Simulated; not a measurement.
## Formation energy and levels of the substitutional impurity Pt_Al in AlN (P6_3mc)

Aim: at which Fermi levels does Pt_Al in AlN (P6_3mc) change its charge? The model is a cell of 72 host atoms with 1 Al taken out and 1 Pt put in.

Calculated with an electronic-structure code; place-levels on r2SCAN runs: charge-transition levels and formation energies with image-charge correction and potential alignment at the atomic sites; PAW set soft_1.

### 1. Set-up

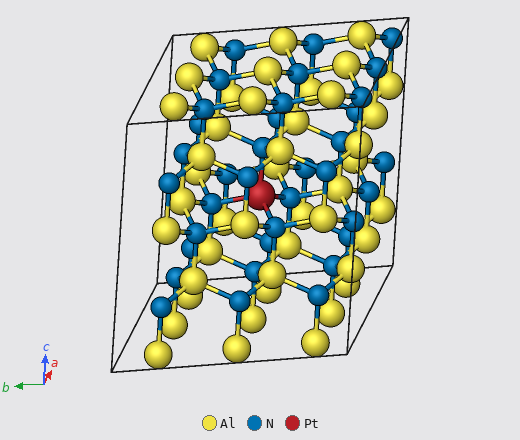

The cell as given, from a free direction (aluminium yellow, nitrogen blue, platinum red). Some periodic images of atoms are drawn too.

The cell holds 72 atoms: 35 Al, 36 N and 1 Pt. Cell: a = 9.320 Å, b = 9.320 Å, c = 9.956 Å, α = 90.0°, β = 90.0°, γ = 120.0°. It derives from AlN (space group P6_3mc). Nearest the centre at fractional (0.444, 0.556, 0.500): Pt34 at 0.00 Å, N11 at 1.89 Å, N43 at 1.89 Å, N35 at 1.89 Å, N40 at 1.90 Å, Al9 at 3.07 Å, Al13 at 3.07 Å, Al41 at 3.07 Å.

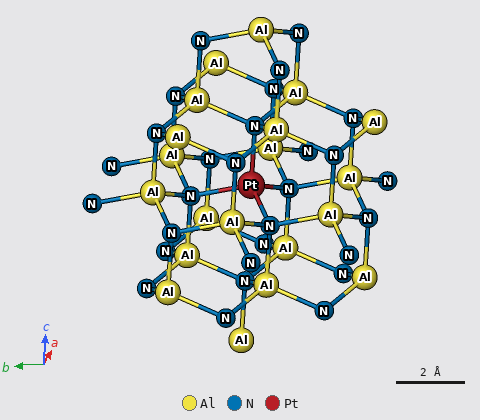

The atoms within 5 Å of the centre.

Coordinates:

```xyz
72
Lattice="9.3196 0.0000 0.0000 -4.6598 8.0710 0.0000 0.0000 0.0000 9.9565" Properties=species:S:1:pos:R:3 pbc="T T T"
Al    1.5533    0.8968    2.4852
Al    0.0000    1.7936    4.9743
N     1.5533    0.8968    4.3848
N     0.0000    1.7936    1.8957
Al    1.5533    0.8968    7.4634
Al    0.0000    1.7936    9.9525
N     1.5533    0.8968    9.3631
N     0.0000    1.7936    6.8739
Al    0.0000    3.5871    2.4852
Al   -1.5533    4.4839    4.9743
N     0.0000    3.5871    4.3848
N    -1.5533    4.4839    1.8957
Al    0.0000    3.5871    7.4634
Al   -1.5533    4.4839    9.9525
N     0.0000    3.5871    9.3631
N    -1.5533    4.4839    6.8739
Al   -1.5533    6.2774    2.4852
Al   -3.1065    7.1742    4.9743
N    -1.5533    6.2774    4.3848
N    -3.1065    7.1742    1.8957
Al   -1.5533    6.2774    7.4634
Al   -3.1065    7.1742    9.9525
N    -1.5533    6.2774    9.3631
N    -3.1065    7.1742    6.8739
Al    4.6598    0.8968    2.4852
Al    3.1065    1.7936    4.9743
N     4.6598    0.8968    4.3848
N     3.1065    1.7936    1.8957
Al    4.6598    0.8968    7.4634
Al    3.1065    1.7936    9.9525
N     4.6598    0.8968    9.3631
N     3.1065    1.7936    6.8739
Al    3.1065    3.5871    2.4852
Pt    1.5533    4.4839    4.9743
N     3.1065    3.5871    4.3848
N     1.5533    4.4839    1.8957
Al    3.1065    3.5871    7.4634
Al    1.5533    4.4839    9.9525
N     3.1065    3.5871    9.3631
N     1.5533    4.4839    6.8739
Al    1.5533    6.2774    2.4852
Al    0.0000    7.1742    4.9743
N     1.5533    6.2774    4.3848
N     0.0000    7.1742    1.8957
Al    1.5533    6.2774    7.4634
Al    0.0000    7.1742    9.9525
N     1.5533    6.2774    9.3631
N     0.0000    7.1742    6.8739
Al    7.7663    0.8968    2.4852
Al    6.2130    1.7936    4.9743
N     7.7663    0.8968    4.3848
N     6.2130    1.7936    1.8957
Al    7.7663    0.8968    7.4634
Al    6.2130    1.7936    9.9525
N     7.7663    0.8968    9.3631
N     6.2130    1.7936    6.8739
Al    6.2130    3.5871    2.4852
Al    4.6598    4.4839    4.9743
N     6.2130    3.5871    4.3848
N     4.6598    4.4839    1.8957
Al    6.2130    3.5871    7.4634
Al    4.6598    4.4839    9.9525
N     6.2130    3.5871    9.3631
N     4.6598    4.4839    6.8739
Al    4.6598    6.2774    2.4852
Al    3.1065    7.1742    4.9743
N     4.6598    6.2774    4.3848
N     3.1065    7.1742    1.8957
Al    4.6598    6.2774    7.4634
Al    3.1065    7.1742    9.9525
N     4.6598    6.2774    9.3631
N     3.1065    7.1742    6.8739
```

Screening for the image-charge correction: ε∞ = (4.49, 4.49, 4.72), ε0 = (8.15, 8.15, 9.65), computed on the host (DFPT, PBEsol, on the r2SCAN cell), and a cell off the functional's own equilibrium shifts the ionic part.

The cell's shortest repeat is 9.3 Å.

### 2. What was run first

A transition level is the Fermi level at which two charge states cost the same, so each charge needs its own total energy, at its own relaxed structure.

Random displacements of about 0.05 Å break the site symmetry at the start, so that the relaxation can reach a distorted minimum if there is one. Forces are taken at one point at (¼, ¼, ¼). The cell holds 1 electron more than the neutral one, with a uniform background that keeps it neutral on the whole.

The sampling was tested on the host first: at the k-points planned (1x1x1 shifted 0.25 0.25 0.25) its energy lies -0.014 eV an atom from the dense-mesh value, under the bound of 0.02 eV set for this test; that bounds the host's error, not the defect's.

One state's input; the others differ in charge, spin, start and seed, and in occupations where the table says so.

File qm1.relax/input.yaml:

```yaml
crystal:
  lattice:
    - [3.10652185, 3.0e-08, 0.0]
    - [-1.55326095, 2.69032682, 0.0]
    - [0.0, 0.0, 4.97823886]
  atoms:
    - { symbol: Al, position: [0.66666667, 0.33333333, 0.49920333] }
    - { symbol: Al, position: [0.33333333, 0.66666667, 0.99920333] }
    - { symbol: "N", position: [0.66666667, 0.33333333, 0.88079667] }
    - { symbol: "N", position: [0.33333333, 0.66666667, 0.38079667] }
  supercell: [3, 3, 2]
  defects: [{ substitution: { at: 33, symbol: Pt } }]
total_charge: -1
basis:
  ecutwfc: 500
  xc_grid: 2
hamiltonian:
  xc: r2scan
  pseudopotentials: { kind: paw, paw: { folder: soft_1 } }
kpoints:
  mp_grid: { grid: [1, 1, 1], shift: [0.25, 0.25, 0.25] }
scf:
  occupations: { method: fixed }
  max_iter: 100
output:
  forces: true
  charged_corrections: { epsilon: [4.49, 4.49, 4.72], static_epsilon: [8.15, 8.15, 9.65] }
relax:
  f_tol: 0.02
  max_steps: 80
  random_displacement: { amplitude: 0.05, seed: 7477 }
checkpoint:
  write: "../qm1.relax.run"
  compress: false
  write_wavefunctions: true
  write_every: 100000
```

Launch:

```bash
> dft run input.yaml --threads 4 --pin off --max-ram 7536MiB --backend cpu --events-out ev --progress --plain --runs-dir out
```

Defect states can disperse in a cell of this size, so the energy is taken again at a 2×2×2 shifted mesh, on the relaxed structure.

The run of this state that the levels use, under r2SCAN:

File qm1.point/input.yaml:

```yaml
crystal:
  checkpoint: "../qm1.relax.run"
  host: checkpoint
total_charge: -1
basis:
  ecutwfc: 500
  xc_grid: 2
hamiltonian:
  xc: r2scan
  pseudopotentials: { kind: paw, paw: { folder: soft_1 } }
kpoints:
  mp_grid: { grid: [2, 2, 2], shift: [0.5, 0.5, 0.5] }
scf:
  occupations: { method: fermi_dirac, width: 0.01 }
  max_iter: 100
output:
  forces: true
  eigenvalues: true
  charged_corrections:
    epsilon: [4.49, 4.49, 4.72]
    static_epsilon: [8.15, 8.15, 9.65]
    defect_position: [0.444444, 0.555556, 0.499602]
  eigenstates: { localisation: true }
  populations: true
  band_densities: [{ bands: [v1, v1] }, { bands: [c1, c1] }]
  write_density: true
  write_potential: true
  volumetric_format: npy
checkpoint:
  read: "../qm1.relax.run"
  write: "../qm1.point.run"
  compress: false
  write_wavefunctions: false
  write_every: 100000
```

Relaxations under r2SCAN at one point at (¼, ¼, ¼); times on 4 threads of Arm Neoverse V1, shared host:

```csv
charge,moment (μB),occupations,outcome,steps,largest displacement against the far atoms (Å),time
−1,0,fixed,converged,15,0.47,3.6 min
0,1,fixed,converged,7,0.22,3.8 min
+1,0,fixed,converged,9,0.31,2.2 min
+1,2,fixed,converged,6,0.20,3.2 min
−1,2,fixed,converged,8,0.32,4.5 min
```

Single points under r2SCAN at a 2×2×2 shifted mesh; times on 4 threads of Arm Neoverse V1, shared host:

```csv
charge,moment (μB),occupations,outcome,time
−1,0,fermi-dirac,converged,87 s
0,1,fermi-dirac,converged,3.8 min
+1,0,fermi-dirac,converged,89 s
+1,2,fermi-dirac,converged,3.3 min
−1,2,fermi-dirac,converged,3.7 min
```

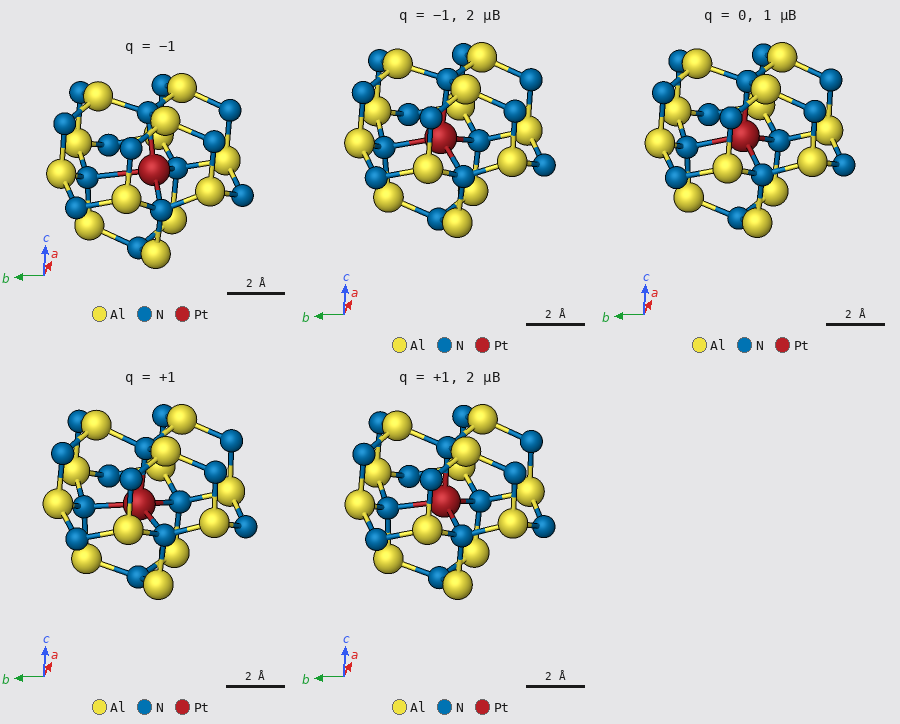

The structures near the centre after relaxation with r2SCAN, by charge.

Distances (Å) from Pt34 to the nearest atoms after relaxation with r2SCAN:

```csv
charge,moment (μB),1.,2.,3.,4.,5.,6.
−1,0,N 1.98,N 2.07,N 2.08,N 2.51,Al 2.63,Al 2.80
−1,2,N 2.12,N 2.14,N 2.17,N 2.18,Al 2.99,Al 3.01
0,1,N 2.06,N 2.10,N 2.10,N 2.12,Al 3.06,Al 3.09
+1,0,N 1.99,N 2.04,N 2.06,N 2.08,N 2.74,Al 2.89
+1,2,N 2.03,N 2.04,N 2.05,N 2.05,N 2.88,Al 3.03
```

### 3. Placing the levels, r2SCAN

A charged cell interacts with its images and the background, and its potential has another zero than the host's. place-levels removes the first by a point-charge model, screened by the static dielectric constant since the ions have relaxed around the charge, and the second by comparing potentials at atoms far from the defect.

The host is a run of the defect-free crystal in the same cutoffs, grids and k-points, so that basis and sampling errors cancel in part in the differences. The host is run in a cell of 8 atoms on a matching mesh. Its band edges are searched through the zone by a band path, so the gap is smaller than, or equal to, that on the mesh. Chemical potentials are energies per atom of Al (fcc) and Pt (fcc), run with the same functional and cutoff.

File levels.point.yaml:

```yaml
host:
  run: host.point.run
states: [qm1.point.run, q0_M1.point.run, qp1.point.run, qp1_M2.point.run, qm1_M2.point.run]
geometry_from:
  qm1.point.run: qm1.relax.run
  q0_M1.point.run: q0_M1.relax.run
  qp1.point.run: qp1.relax.run
  qp1_M2.point.run: qp1_M2.relax.run
  qm1_M2.point.run: qm1_M2.relax.run
  host.point.run: host.relax.run
chemical_potentials:
  Al:
    energy: -540.418346
    dataset: <sha256 of the dataset>
  Pt:
    energy: -12538.255568
    dataset: "<sha256 of the dataset>"
epsilon: [4.49, 4.49, 4.72]
static_epsilon: [8.15, 8.15, 9.65]
vertical:
  - { from: qm1.point.run, to: qm1.point_neutral.run }
  - { from: qp1.point.run, to: qp1.point_neutral.run }
  - { from: qp1_M2.point.run, to: qp1_M2.point_neutral.run }
  - { from: qm1_M2.point.run, to: qm1_M2.point_neutral.run }
```

Launch:

```bash
> dft place-levels levels.point.yaml -- --threads 4 --pin off --max-ram 7536MiB
```

Numbers of over 12 decimals in the logs are rounded to 6 here.

Log:

```text
[... repeated set-up lines and file paths are left out, and long positions are rounded to six places ...]
(+1/0) 1.378 eV above the valence edge, 3.499 eV under the conduction edge
(0/-1) 2.254 eV above the valence edge, 2.624 eV under the conduction edge
formation energy of charge +1: +6.741 eV with the Fermi level at the valence edge
formation energy of charge 0: +8.120 eV with the Fermi level at the valence edge
formation energy of charge -1: +10.374 eV with the Fermi level at the valence edge
vertical -1 to 0: no energy, since no alignment is typed
  the change from vertical[0].from (qm1.point.run) to vertical[0].to (qm1.point_neutral.run): by its potential at epsilon [4.49, 4.49, 4.72] it stands at 0.454 0.584 0.473, with an rms radius of about 2.6 Å (1.3 2.3 0.3 Å across the planes of the cell's [...]
vertical +1 to 0: no energy, since no alignment is typed
  the change from vertical[1].from (qp1.point.run) to vertical[1].to (qp1.point_neutral.run): by its potential at epsilon [4.49, 4.49, 4.72] it stands at 0.474 0.535 0.458, with an rms radius of about 1.7 Å (1.2 1.1 0.5 Å across the planes of the cell's [...]
vertical +1 to 0: no energy, since no alignment is typed
  the change from vertical[2].from (qp1_M2.point.run) to vertical[2].to (qp1_M2.point_neutral.run): by its potential at epsilon [4.49, 4.49, 4.72] it stands at 0.462 0.525 0.475, with an rms radius of about 1.8 Å (0.9 1.0 1.1 Å across the planes of the cell's [...]
vertical -1 to 0: no energy, since no alignment is typed
  the change from vertical[3].from (qm1_M2.point.run) to vertical[3].to (qm1_M2.point_neutral.run): by its potential at epsilon [4.49, 4.49, 4.72] it stands at 0.475 0.527 0.483, with an rms radius of about 2.0 Å (1.3 1.3 0.7 Å across the planes of the cell's [...]
  edges by r2scan, gap 4.878 eV; the host is sampled to repeats of 18.64 Å
  the defect's cells are sampled to repeats of 18.64 Å, like sampling
  charge +1: -45423.5258 eV with its correction of +0.579 eV, at epsilon [8.15, 8.15, 9.65], aligned at sites: +0.3159 eV, mean over 33 atomic sites at or beyond 4.66 Å from the host's site at [0.4444, 0.5556, 0.4997] by the defect at [0.4444, 0.5556, [...]
  charge 0: +0.000 eV for its dipole among its images, +0.000 omitted
  charge -1: -45406.0571 eV with its correction of -0.071 eV, at epsilon [8.15, 8.15, 9.65], aligned at sites: +0.3336 eV, mean over 33 atomic sites at or beyond 4.66 Å from the host's site at [0.4444, 0.5556, 0.4997] by the defect at [0.4444, 0.5556, [...]
  charge +1: states[2] (qp1.point.run) stands 0.295 eV higher, with a moment of 0.00 μB against 2.00
  charge -1: states[0] (qm1.point.run) stands 0.234 eV higher, with a moment of 0.00 μB against 2.00
  of states[3] (qp1_M2.point.run): its displacements don't fall off away from the defect: farther atoms stand 0.011 Å off the host's places. [...]
  of states[1] (q0_M1.point.run): stability_check_not_made
  of states[4] (qm1_M2.point.run): stability_check_not_made
  of states[0] (qm1.point.run): it parts from the run at its places by a charge that spreads by about 2.3 Å along one vector (1.4 Å or more is wide), by its potential at epsilon [4.49, 4.49, 4.72], taken for that of held ions (one typed too small widens it), [...]
  of vertical[0].from (qm1.point.run): it parts from the run at its places by a charge that spreads by about 2.3 Å along one vector (1.4 Å or more is wide), by its potential at epsilon [4.49, 4.49, 4.72], taken for that of held ions (one typed too small [...]
  of vertical[0].to (qm1.point_neutral.run): stability_check_not_made
  of vertical[1].to (qp1.point_neutral.run): stability_check_not_made
  of vertical[2].from (qp1_M2.point.run): its displacements don't fall off away from the defect: farther atoms stand 0.011 Å off the host's places. [...]
  of vertical[2].to (qp1_M2.point_neutral.run): its displacements don't fall off away from the defect: farther atoms stand 0.011 Å off the host's places. [...]
  of vertical[3].from (qm1_M2.point.run): stability_check_not_made
  of vertical[3].to (qm1_M2.point_neutral.run): it set out from the moments of a save, which an earlier run chose (saved_moments_taken); seeded_moment_not_kept; stability_check_not_made
```

The job ended after 0.64 s (4 threads of Arm Neoverse V1, shared host).

Levels between the charges placed, in eV above the valence top:

```csv
,gap (eV),(+1/0),(0/−1)
r2SCAN,4.88,1.38,2.25
```

Corrections by state:

```csv
charge,moment (μB),image terms and alignment (eV),band filling (eV),ε used,"over the lowest of its charge, as the program ranks them, band filling apart (eV)"
+1,2.0,0.579,-,"principal values (8.15, 8.15, 9.65)",0.000
0,1.0,0.000,-,-,0.000
−1,2.0,-0.071,-,"principal values (8.15, 8.15, 9.65)",0.000
+1,0.0,0.573,-,"principal values (8.15, 8.15, 9.65)",0.295
−1,0.0,-0.080,-,"principal values (8.15, 8.15, 9.65)",0.234
```

The charged structures listed were also run neutral, and place-levels reads from each pair, by the potential or the spins, how wide the charge is by which they differ; that can be the carrier of either run.

```csv
charge,rms radius (Å),spread where it is widest against the cell (Å),wide from (Å),reading
+1,1.8,1.04,1.40,narrow
−1,2.0,1.33,1.40,narrow
```

The neutral runs of these pairs need not share the spin of the lowest neutral state, and very wide values only mean spread over the cell.

From the program's caveats on the states, each cut to its opening words:

- charge +1 (2 μB): its displacements don't fall off away from the defect: farther atoms stand 0.011 Å off the host's places
- charge +1 (2 μB), 0 (1 μB), −1 (2 μB): flagged: stability check not made
- charge −1: it parts from the run at its places by a charge that spreads by about 2.3 Å along one vector (1.4 Å or more is wide), by its potential at epsilon [4.49, 4.49, [...]

Chemical potentials of the elements' reference phases, run alike. Formation energies (elemental references), with the Fermi level at the valence top and at the conduction bottom (gap 4.88 eV):

```csv
charge,at valence top (eV),at conduction bottom (eV),correction included (eV)
+1,6.74,11.62,0.58
0,8.12,8.12,0.00
−1,10.37,5.50,-0.07
```

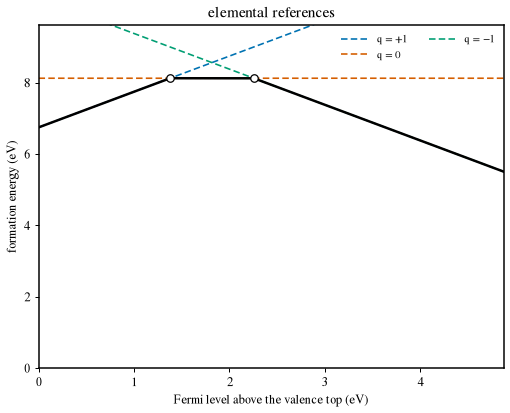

Formation energy against Fermi level; the thick line follows the lowest charge state and circles mark the transition levels.

### 4. Effect of the sampling

The relaxations' own energies give the levels at their sampling, for comparison.

File levels.relax_mesh.yaml:

```yaml
host:
  run: host.relax.run
states: [qm1.relax.run, q0_M1.relax.run, qp1.relax.run, qp1_M2.relax.run, qm1_M2.relax.run]
chemical_potentials:
  Al:
    energy: -540.418346
    dataset: <sha256 of the dataset>
  Pt:
    energy: -12538.255568
    dataset: "<sha256 of the dataset>"
```

Launch:

```bash
> dft place-levels levels.relax_mesh.yaml -- --threads 4 --pin off --max-ram 7536MiB
```

Log:

```text
(+1/0) 1.369 eV above the valence edge, 3.517 eV under the conduction edge
(0/-1) 2.163 eV above the valence edge, 2.723 eV under the conduction edge
formation energy of charge +1: +6.847 eV with the Fermi level at the valence edge
formation energy of charge 0: +8.216 eV with the Fermi level at the valence edge
formation energy of charge -1: +10.379 eV with the Fermi level at the valence edge
  edges by r2scan, gap 4.886 eV; the host is sampled to repeats of 13.64 Å
[... the lines on each state left out ...]
```

Elapsed: 0.18 s, on 4 threads.

Levels between neighbouring charges, in eV above the valence top:

```csv
,gap (eV),(+1/0),(0/−1)
"one point at (¼, ¼, ¼)",4.89,1.37,2.16
a 2×2×2 shifted mesh,4.88,1.38,2.25
```

Going from one point at (¼, ¼, ¼) to a 2×2×2 shifted mesh moves the levels that carry no band-filling term by up to 0.09 eV and formation energies against the elements by up to 0.11 eV.

### 5. What came out

```yaml
gap_of_the_host: 4.88 eV (r2SCAN)
level_plus_1_over_0: 1.38 eV above the valence top
level_0_minus_1: 2.25 eV above the valence top
lowest_of_the_charges_placed_just_above_the_valence_top_0p02_ev: +1
lowest_of_the_charges_placed_just_below_the_conduction_bottom_0p02_ev: −1
lowest_formation_energy_at_mid_gap_of_the_charges_run_elemental_references: 7.93 eV
```

Of the charges placed (−1, 0 and +1), the lowest changes at 1.38 eV (+1/0) and 2.25 eV (0/−1) above the valence top, in a gap of 4.88 eV. Charges above +1 and below −1 were not placed, so these runs say nothing of levels that involve them. States placed: +1 at 2 μB and 0 μB; 0 at 1 μB; −1 at 2 μB and 0 μB. Other spin states or structures, where not listed, weren't placed. Pt is taken at its element; compounds, which aren't counted here, bound the chemical potentials and would shift these formation energies. Going from one point at (¼, ¼, ¼) to a 2×2×2 shifted mesh moves the levels that carry no band-filling term by up to 0.09 eV and formation energies against the elements by up to 0.11 eV. What this leaves open: r2SCAN makes the gap too small and tends to spread out bound carriers; where a gas molecule sets a chemical potential or the host's formation energy, its binding is uncorrected; spin–orbit coupling, which can matter with heavy atoms, is left out; force components of up to 0.53 eV/Å remain in a run at the final settings.

[Logs are printed without paths, hosts, clocks, repeated set-up lines and the standing remarks that a program may print on its own settings, such as how far it seeks lower states.]

[Hosts, paths, dates, database ids (printed as entryN), source tags and the programs' standing remarks are cut or masked in the printed files.]

[Where a table of states has a column of steps, it counts the stored structures, which are thinned; the runs took as many ionic steps or more.]

[A defect's name tells the site on which it was built; relaxed atoms can leave that site.]

[For some hosts the program warned that the k-mesh of the response run may be too coarse for force constants and the static dielectric constant; such warnings are not shown here.]
